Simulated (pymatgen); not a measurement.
# X-ray and neutron powder patterns of Al₂O₃

Al₂O₃ (space group Cmc2₁, No. 36); a = 9.671 Å, b = 5.504 Å and c = 4.925 Å (computed by DFT). The two patterns below are simulations from the same structure, for Co Kα₁ radiation (1.7890 Å) and neutrons of 2.0775 Å (without magnetic scattering). The axis Q = 4π sin θ/λ doesn’t depend on the wavelength, so lines of the same planes stand at the same place.

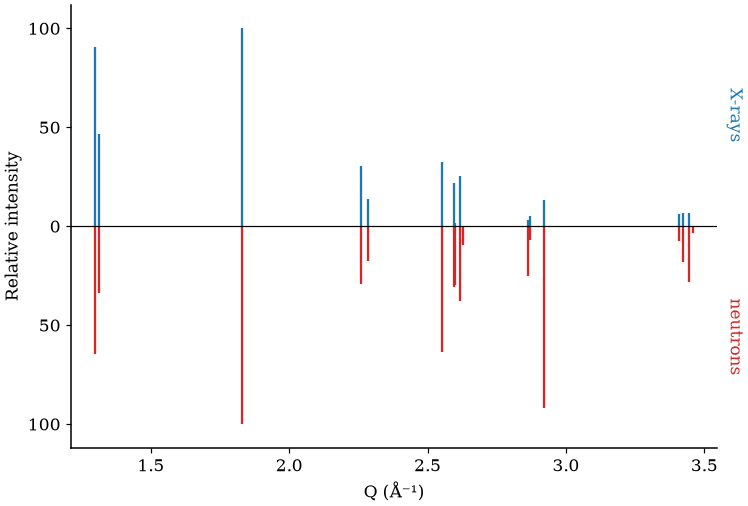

(111), at d = 3.431 Å, is the strongest line with both in the range shown. (221) goes from 13 % with X-rays to 92 % with neutrons. (200) goes from 91 % with X-rays to 65 % with neutrons. X-rays scatter from electrons, so Al with 13 of them outweighs O with 8, and the atoms' scattering falls off towards high Q. Neutrons scatter from nuclei, without such a fall-off, and with scattering lengths that have nothing to do with the number of electrons: 3.4 fm for Al and 5.8 fm for O. The X-ray pattern was computed with a B factor of 0.8 Å², the neutron pattern with the atoms at rest. Both patterns are scaled to their strongest line in the range shown; lines under about 0.5 % are missing. This is not the usual form of Al₂O₃, which has the space group R3̄c.

Wall times of the underlying runs (pymatgen, Al2O3), all on 1 thread of Arm Neoverse V2, shared host:

| run | wall time |
| --- | --- |
| X-ray powder pattern | 1.1 s |
| neutron powder pattern | 1.2 s |
